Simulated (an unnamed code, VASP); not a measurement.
**Te2Mo: VASP beside the unnamed code**

Aim: how closely do two programs agree when they are given the same cell, functional and k mesh?

Main program and level: unnamed code; plane waves, with VASP 6.6.1 beside it; single point at PBE.

## 1. The starting structure

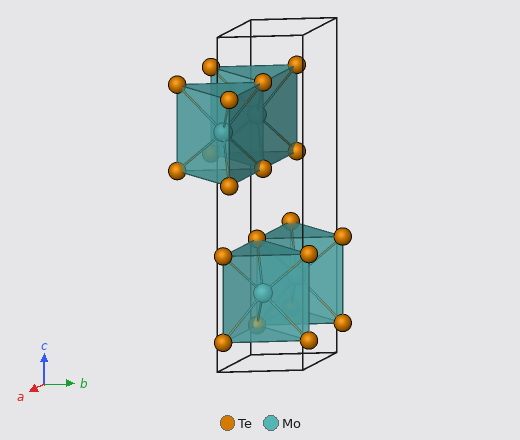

The cell as given, slightly off an axis (tellurium orange, molybdenum teal). 2×1×1 cells are drawn. Some periodic images of atoms are drawn too.

Structure file:

```cif
data_structure
_symmetry_space_group_name_H-M 'P 1'
_symmetry_Int_Tables_number 1
_cell_length_a 3.5182
_cell_length_b 3.5182
_cell_length_c 13.9736
_cell_angle_alpha 90.000
_cell_angle_beta 90.000
_cell_angle_gamma 120.000
_cell_volume 149.79
loop_
_atom_site_label
_atom_site_type_symbol
_atom_site_fract_x
_atom_site_fract_y
_atom_site_fract_z
_atom_site_occupancy
Te1 Te 0.66667 0.33333 0.37900 1
Te2 Te 0.33333 0.66667 0.87900 1
Te3 Te 0.66667 0.33333 0.12100 1
Te4 Te 0.33333 0.66667 0.62100 1
Mo5 Mo 0.66667 0.33333 0.75000 1
Mo6 Mo 0.33333 0.66667 0.25000 1
```

## 2. VASP: single point, PBE

With cell and atoms fixed, the geometry can't cause a difference; cores, projectors, grids and the points listed under the comparison can.

Lines of VASP's logs that name or quote its potential files are left out.

The input, INCAR:

```
SYSTEM = Te2Mo
PREC = Accurate
ENCUT = 400
EDIFF = 1E-06
NELM = 100
ISMEAR = -1
SIGMA = 0.05
LREAL = .FALSE.
ALGO = Normal
GGA = PE
NBANDS = 32
LORBIT = 11
LWAVE = .FALSE.
LCHARG = .TRUE.
ISIF = 2
LELF = .TRUE.
LVHAR = .TRUE.
```

The input, POSCAR:

```
Te2Mo
1.0
    3.5182000000      0.0000000000      0.0000000000
   -1.7591000000      3.0468505756      0.0000000000
    0.0000000000      0.0000000000     13.9736000000
Te Mo
4 2
Direct
    0.6666666667      0.3333333333      0.3790000000
    0.3333333333      0.6666666667      0.8790000000
    0.6666666667      0.3333333333      0.1210000000
    0.3333333333      0.6666666667      0.6210000000
    0.6666666667      0.3333333333      0.7500000000
    0.3333333333      0.6666666667      0.2500000000
```

The input, KPOINTS:

```
Automatic mesh
0
Gamma
9 9 2
0 0 0
```

Potentials, in the order of the species: Te and Mo_sv (PBE family, release 64).

Launch:

```console
mpirun -np 2 vasp_std
```

Numbers of over 12 decimals in the logs are rounded to 6 here.

What it wrote:

```text
[banner, memory and clock lines left out]
running    2 mpi-ranks, on    1 nodes
 distrk:  each k-point on    2 cores,    1 groups
 distr:  one band on    1 cores,    2 groups

 POSCAR found type information on POSCAR TeMo
 POSCAR found :  2 types and       6 ions
 LDA part: xc-table for (Slater+PW92), standard interpolation
 POSCAR, INCAR and KPOINTS ok, starting setup
 FFT: planning ... GRIDC
 FFT: planning ... GRID_SOFT
 FFT: planning ... GRID
 WAVECAR not read
 entering main loop
       N       E                     dE             d eps       ncg     rms          rms(c)
DAV:   1     0.328996260625E+03    0.32900E+03   -0.24374E+04  1896   0.119E+03
DAV:   2    -0.189848149917E+02   -0.34798E+03   -0.33926E+03  1960   0.303E+02
DAV:   3    -0.368006944271E+02   -0.17816E+02   -0.17529E+02  1904   0.583E+01
DAV:   4    -0.372285067897E+02   -0.42781E+00   -0.42620E+00  1904   0.909E+00
DAV:   5    -0.372416515131E+02   -0.13145E-01   -0.13141E-01  1992   0.156E+00    0.217E+01
DAV:   6    -0.364675878029E+02    0.77406E+00   -0.80661E+00  1728   0.143E+01    0.883E+00
DAV:   7    -0.364052511854E+02    0.62337E-01   -0.76051E+00  1672   0.115E+01    0.634E+00
DAV:   8    -0.359815161649E+02    0.42374E+00   -0.15549E+00  1824   0.585E+00    0.294E+00
DAV:   9    -0.359817221823E+02   -0.20602E-03   -0.24538E-01  1992   0.226E+00    0.110E+00
DAV:  10    -0.359756143613E+02    0.61078E-02   -0.42331E-02  1864   0.108E+00    0.286E-01
DAV:  11    -0.359759257065E+02   -0.31135E-03   -0.21511E-03  1968   0.238E-01    0.172E-01
DAV:  12    -0.359758336330E+02    0.92074E-04   -0.22356E-04  1808   0.745E-02    0.111E-01
DAV:  13    -0.359758149580E+02    0.18675E-04   -0.10053E-04  1904   0.527E-02    0.430E-02
DAV:  14    -0.359758168408E+02   -0.18828E-05   -0.58109E-06  1664   0.982E-03    0.361E-02
DAV:  15    -0.359758161853E+02    0.65555E-06   -0.10477E-06  1184   0.485E-03
   1 F= -.35975816E+02 E0= -.35975802E+02  d E =-.274549E-04
```

OUTCAR, selected parts (step 2):

```text
ion  position               nearest neighbor table
   1  0.667  0.333  0.379-   6 2.72   6 2.72   6 2.72   3 3.61
   2  0.333  0.667  0.879-   5 2.72   5 2.72   5 2.72   4 3.61
   3  0.667  0.333  0.121-   6 2.72   6 2.72   6 2.72   1 3.61
   4  0.333  0.667  0.621-   5 2.72   5 2.72   5 2.72   2 3.61
   5  0.667  0.333  0.750-   2 2.72   4 2.72   2 2.72   4 2.72   2 2.72   4 2.72
   6  0.333  0.667  0.250-   1 2.72   3 2.72   1 2.72   3 2.72   1 2.72   3 2.72

  LATTYP: Found a hexagonal cell.
 ALAT       =     3.5182000000
 C/A-ratio  =     3.9718037633

 Subroutine GETGRP returns: Found 24 space group operations
 (whereof 12 operations were pure point group operations)

The static configuration has the point symmetry D_3d.
 The point group associated with its full space group is D_6h.

 Found     24 irreducible k-points:

   k-points           NKPTS =     24   k-points in BZ     NKDIM =     24   number of bands    NBANDS=     32

   dimension x,y,z NGX =    24 NGY =   24 NGZ =   96
   dimension x,y,z NGXF=    48 NGYF=   48 NGZF=  192

   ENCUT  =  400.0 eV  29.40 Ry    5.42 a.u.   5.74  5.74 22.79*2*pi/ulx,y,z

   NELECT =      52.0000    total number of electrons

 k-points in reciprocal lattice and weights: Automatic mesh
   0.00000000  0.00000000  0.00000000       0.006
   0.11111111  0.00000000  0.00000000       0.037
   0.22222222 -0.00000000  0.00000000       0.037
   0.33333333  0.00000000  0.00000000       0.037
   0.44444444 -0.00000000  0.00000000       0.037
   0.11111111  0.11111111  0.00000000       0.037
   0.22222222  0.11111111  0.00000000       0.074
   0.33333333  0.11111111  0.00000000       0.074
   0.44444444  0.11111111  0.00000000       0.037
[...]
0.33333333  0.22222222  0.50000000       0.074
   0.33333333  0.33333333  0.50000000       0.012

 average (electrostatic) potential at core
       1 -86.1742       2 -86.1742       3 -86.1742       4 -86.1742       5 -73.4104
       6 -73.4104

 E-fermi :   8.5233

 k-point     1 :       0.0000    0.0000    0.0000
  band No.  band energies     occupation
    ...
     22       7.0981      2.00000
     23       7.1310      2.00000
     24       7.1310      2.00000
     25       7.8384      2.00000
     26       8.1578      1.99866
     27      11.0556      0.00000
     28      11.0556      0.00000
     29      11.1873      0.00000
     30      11.1873      0.00000
     31      11.2849      0.00000
    ...

 k-point     2 :       0.1111    0.0000    0.0000
  band No.  band energies     occupation
    ...
     22       6.9148      2.00000
     23       7.0772      2.00000
     24       7.1413      2.00000
     25       7.9711      1.99997
     26       8.0543      1.99983
     27      10.5473      0.00000
     28      10.5691      0.00000
     29      10.5849      0.00000
     30      10.6847      0.00000
     31      10.8950      0.00000
    ...

 k-point     3 :       0.2222   -0.0000    0.0000
  band No.  band energies     occupation
    ...
     22       6.8130      2.00000
     23       6.8755      2.00000
     24       7.1193      2.00000
     25       7.3887      2.00000
     26       7.5208      2.00000
     27       9.4841      0.00000
     28       9.9989      0.00000
     29      10.0749      0.00000
     30      10.1859      0.00000
     31      10.5118      0.00000
    ...

  Total        2.3132351      2.3132351      3.0337538      0.0000000      0.0000000     -0.0000000
  in kB       24.7428868     24.7428868     32.4497180      0.0000000      0.0000000     -0.0000000
  external PRESSURE =      27.3118305 kB  Pullay stress =       0.0000000 kB

  energy-cutoff  :      400.00
  volume of cell :      149.79
      direct lattice vectors                 reciprocal lattice vectors
     3.518200000  0.000000000  0.000000000     0.284236257  0.164103880  0.000000000
    -1.759100000  3.046850576  0.000000000     0.000000000  0.328207759  0.000000000
     0.000000000  0.000000000 13.973600000     0.000000000  0.000000000  0.071563520

 POSITION                                       TOTAL-FORCE (eV/Angst)
 -----------------------------------------------------------------------------------
      1.75910      1.01562      5.29599        -0.000000     -0.000000      0.194221
     -0.00000      2.03123     12.28279         0.000000     -0.000000      0.194221
      1.75910      1.01562      1.69081        -0.000000     -0.000000     -0.194221
     -0.00000      2.03123      8.67761         0.000000     -0.000000     -0.194221
      1.75910      1.01562     10.48020         0.000000      0.000000      0.000000
     -0.00000      2.03123      3.49340        -0.000000     -0.000000      0.000000
 -----------------------------------------------------------------------------------
    total drift:                               -0.000000      0.000000     -0.000000

  FREE ENERGIE OF THE ION-ELECTRON SYSTEM (eV)
  ---------------------------------------------------
  free  energy   TOTEN  =       -35.9758161853 eV

  energy  without entropy=      -35.9757887304  energy(sigma->0) =      -35.97580246

 total charge
# of ion       s       p       d       tot
------------------------------------------
    1        1.386   1.979   0.064   3.429
    2        1.386   1.979   0.064   3.429
    3        1.386   1.979   0.064   3.429
    4        1.386   1.979   0.064   3.429
    5        2.255   6.148   3.991  12.395
    6        2.255   6.148   3.991  12.395
--------------------------------------------------
tot         10.056  20.210   8.240  38.506

[... 3 further parts left out ...]
```

The run ends at a pressure of 2.73 GPa, with forces up to 0.19 eV/Å.

## 3. The unnamed code: single point, PBE

The unnamed code runs on its default PAW (the set named soft_2) files.

The same cell, functional, mesh and smearing now go to the unnamed code, which takes its cutoff from its data sets.

The input, input.yaml:

```yaml
crystal:
  lattice:
    - [3.5182, 0.0, 0.0]
    - [-1.7591, 3.0468505756, 0.0]
    - [0.0, 0.0, 13.9736]
  atoms:
    - { symbol: Te, position: [0.6666666667, 0.3333333333, 0.379] }
    - { symbol: Te, position: [0.3333333333, 0.6666666667, 0.879] }
    - { symbol: Te, position: [0.6666666667, 0.3333333333, 0.121] }
    - { symbol: Te, position: [0.3333333333, 0.6666666667, 0.621] }
    - { symbol: Mo, position: [0.6666666667, 0.3333333333, 0.75] }
    - { symbol: Mo, position: [0.3333333333, 0.6666666667, 0.25] }
hamiltonian:
  xc: pbe
  pseudopotentials: { kind: paw }
kpoints:
  mp_grid: { grid: [9, 9, 2] }
scf:
  occupations: { method: fermi_dirac, width: 0.05 }
  n_extra_bands: 5
output:
  forces: true
  stress: true
  eigenvalues: true
  write_density: true
  write_potential: true
  elf: true
  volumetric_format: npy
```

Launch:

```console
dft run input.yaml --threads 4 --pin off --max-ram 9216MiB --backend cpu --events-out ev --progress --plain --runs-dir out
```

What it wrote:

```text
scf.n_extra_bands = 5 over 46 filled bands (N_el = 92.0): the run solves 51 bands
Engine: dft, aarch64-unknown-linux-gnu
Pseudopotentials: kind: paw
Pseudopotential: Te, paw, valence charge 16, recommended cutoff 420 eV (normal), Te.paw
Pseudopotential: Mo, paw, valence charge 14, recommended cutoff 420 eV (normal), Mo.paw
Functional definition: PBE
  parameter kappa = 0.804
  parameter beta = 0.066725
  exchange = pbe_x(kappa = kappa, mu = beta*pi^2/3)
  correlation = pbe_c(beta = beta)
Crystal: 6 atoms, lattice volume = 149.789 Å³
Basis set: ecut = 420 eV, 2909 PW (Γ), exchange–correlation on 48×48×192 points (8 copies of the dense FFT grid, shifted against one another)
Bands: 51, of which v1, the nominal top of the filled ones, is band 46 counted from 1 (45 counted from 0)
Symmetry: 24 space group operations
Space group: P63/mmc (ITA 194), of the structure as read, at distance tolerance 5.3e-5 Å
k-points: 24 of 162
Non-local potential: Te, projectors of the file, l = 0: 2, l = 1: 2, l = 2: 2, l = 3: 2
Non-local potential: Mo, projectors of the file, l = 0: 3, l = 1: 2, l = 2: 2, l = 3: 1
PAW form: soft (Blöchl's): semilocal exchange-correlation on the pseudo side does not see the compensation charge
PAW one-centre angular grid: Te, 590 points (default); XC on 64 Gauss nodes
PAW one-centre angular grid: Mo, 590 points (default); XC on 64 Gauss nodes
Initial density: superposition of atomic densities (neutral atoms: chi_scale 0, normalization atom), corrected by the library's trained network
Initial wavefunctions: pseudopotential atomic-orbital guess
Functional: x = pbe(κ = 0.804, μ = 0.219515), c = pbe(β = 0.066725)
SCF iter   1: F=—  HF=-37833.381823 eV  |F-HF|=—  |Δ(HF+E_count)|=         —  Δρ=4.18e-3  dr2=8.54e-3  ethr=1.77e-3  ⟨swp⟩=6.2  Hψ=4581  notcnv=0
preconditioner: auto → Resta (q_TF=auto, 2.515 Å⁻¹)  ε∞=9.4  [insulator: Δε(μ)=0.789 eV  Ē_g=6.288 eV  σ=0.050 eV  W_gap=1.00  n_scr=52 (ndim 8)  ℏωp=18.2 eV  f_vac=0.021  D(μ)=0.00/eV (n_scr^D=0)  ε∞_Penn≈9.4]
SCF iter   2: F=—  HF=-37833.389979 eV  |F-HF|=—  |Δ(HF+E_count)|=   8.16e-3  Δρ=2.48e-3  dr2=2.88e-3  ethr=9.28e-6  ⟨swp⟩=2.1  Hψ=1961  notcnv=0
SCF iter   3: F=—  HF=-37833.394436 eV  |F-HF|=—  |Δ(HF+E_count)|=   4.46e-3  Δρ=8.78e-4  dr2=2.79e-3  ethr=3.13e-6  ⟨swp⟩=2.0  Hψ=1654  notcnv=0
SCF iter   4: F=—  HF=-37833.394301 eV  |F-HF|=—  |Δ(HF+E_count)|=   1.36e-4  Δρ=1.43e-4  dr2=2.24e-5  ethr=3.04e-6  ⟨swp⟩=2.0  Hψ=1460  notcnv=0
SCF iter   5: F=—  HF=-37833.394395 eV  |F-HF|=—  |Δ(HF+E_count)|=   9.46e-5  Δρ=5.37e-5  dr2=5.24e-6  ethr=2.44e-8  ⟨swp⟩=2.0  Hψ=1651  notcnv=0
SCF iter   6: F=—  HF=-37833.394406 eV  |F-HF|=—  |Δ(HF+E_count)|=   1.04e-5  Δρ=1.61e-5  dr2=4.33e-7  ethr=5.69e-9  ⟨swp⟩=2.0  Hψ=1648  notcnv=0
SCF iter   7: F=-37833.394406 eV  HF=-37833.394406 eV  |F-HF|=2.49e-8  |Δ(HF+E_count)|=   5.22e-7  Δρ=5.20e-6  dr2=4.94e-8  ethr=1.09e-10  ⟨swp⟩=10.7  Hψ=8897  notcnv=0
SCF 1 converged in 7 iterations: F = -37833.394406 eV  dr2 = 4.94e-8
  greatest PAW one-centre occupation: 0.998 electrons in one spin orbital (limit 2), on the Mo atom at site 5 (counted from 0), in its partial waves of l = 0
SCF converged after 7 iterations
Free energy (F): -37833.394406 eV
Harris-Foulkes:  -37833.394406 eV  (|F-HF|=2.49e-8)
Internal energy: -37833.394381 eV  (E = F + TS)
E sigma→0 (E₀):  -37833.394394 eV
Entropy (-TS):   -0.000026 eV (-0.004 meV/atom)
Fermi energy:    12.847022 eV
--- Per-component energies (eV) ---
  E_band       = -1144.055537
  E_kinetic    = 1609.781945
  E_local      = -7394.325990  (includes V_loc(G=0)·N_el)
  E_nonlocal   = -952.598598
  E_hartree    = 4140.464901
  E_xc         = -866.129702
  E_vxc        = -877.433009  (∫ρ·V_xc dr)
  E_paw        = -25053.964721  (= ΣΔE_a)
  E_vpaw       = -1810.417578  (= ΣTr[D̂ρ^β])
  E_aug_tail   = -0.000600  (compensation charges beyond the density's cutoff)
  E_ewald      = -9316.621616
  E_smearing   = -0.000026  (= −TS)
  E_closure    = -0.000000  (closes the sum)
  Σ components = -37833.394406   (vs F -37833.394406, Δ=0.00e0)
--- Forces (eV/Å), atoms counted from 1 ---
  atom   1  Te    -0.00000000    -0.00000000     0.17471873
  atom   2  Te     0.00000000     0.00000000     0.17471873
  atom   3  Te    -0.00000000    -0.00000000    -0.17471873
  atom   4  Te     0.00000000     0.00000000    -0.17471873
  atom   5  Mo     0.00000000    -0.00000000     0.00000000
  atom   6  Mo     0.00000000     0.00000000     0.00000000
  max |Σ_I F_I| component: 2.78e-17 eV/Å
--- Stress (GPa, compression-positive) ---
        2.701806       0.000000       0.000000
        0.000000       2.701806       0.000000
        0.000000       0.000000       3.385086
  P = ⅓ Tr σ = 2.9296 GPa (29.296 kbar)
--- Band table (eV; the first three rows and the last of 24) ---
  k-point 0: bands = [... 42 lower, 11.4638, 11.4638, 12.1535, 12.4780, 15.3792, 15.3792, 15.5121, 15.5121, ... 1 higher]
  k-point 1: bands = [... 42 lower, 11.4462, 11.4462, 12.3965, 12.3965, 15.4169, 15.4169, 15.4169, 15.4169, ... 1 higher]
  k-point 2: bands = [... 42 lower, 11.4067, 11.4702, 12.2915, 12.3664, 14.8753, 14.8908, 14.9105, 15.0075, ... 1 higher]
  k-point 23: bands = [... 42 lower, 10.4831, 10.4831, 12.2662, 12.2662, 13.4574, 13.4574, 14.1039, 14.1039, ... 1 higher]
```

Run time: 3.2 s. Hardware: 4 threads of Arm Neoverse V2, shared host; peak memory 0.56 GiB.

The run ends at a pressure of 2.93 GPa, with forces up to 0.17 eV/Å.

## 4. Differences

Known differences besides the PAW data sets themselves: the data sets hold 92 valence electrons in the unnamed code (default PAW (the set named soft_2) files) and 52 in VASP; the cutoff is 420 eV in the unnamed code and 400 eV in VASP; VASP leaves aspherical gradient terms in its spheres out (LASPH is not set), the unnamed code keeps them. Total energies have different zeros and are not compared.

Both answers:

```tsv
quantity	unnamed code	VASP	difference
pressure (GPa)	2.93	2.73	+0.20
gap on the k mesh (eV)	0.783	0.775	+0.008
```

Forces (eV/Å; atoms numbered as in POSCAR):

```tsv
atom	unnamed code x, y, z	VASP x, y, z
Te1	0.000, 0.000, 0.175	0.000, 0.000, 0.194
Te2	0.000, 0.000, 0.175	0.000, 0.000, 0.194
Te3	0.000, 0.000, -0.175	0.000, 0.000, -0.194
Te4	0.000, 0.000, -0.175	0.000, 0.000, -0.194
Mo5	0.000, 0.000, 0.000	0.000, 0.000, 0.000
Mo6	0.000, 0.000, 0.000	0.000, 0.000, 0.000
```

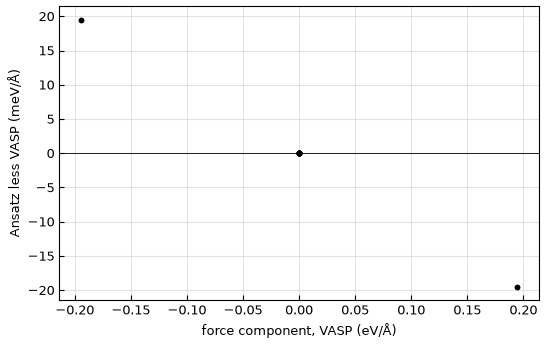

Difference of the force components against their size.

The forces differ by 9.2 meV/Å r.m.s., which is 10.0 % of the r.m.s. force of 0.09 eV/Å (both taken over all components).

## 5. Results

| Quantity | Value |
| --- | --- |
| r.m.s. force difference (single point, PBE) | 9.2 meV/Å |

The r.m.s. force difference is 9.2 meV/Å (single point, PBE), within the 12 meV/Å picked in this series as the mark of a large difference. How closely two codes agree says nothing of how well the functional describes the real material.

[Lines on the potential files, build, host, timing and source positions are cut from VASP's logs without a mark.]

[Logs are printed without paths, hosts, clocks, repeated set-up lines and the standing remarks that a program may print on its own settings, such as how far it seeks lower states.]

[Hosts, paths, dates, database ids (printed as entryN), source tags and the programs' standing remarks are cut or masked in the printed files.]
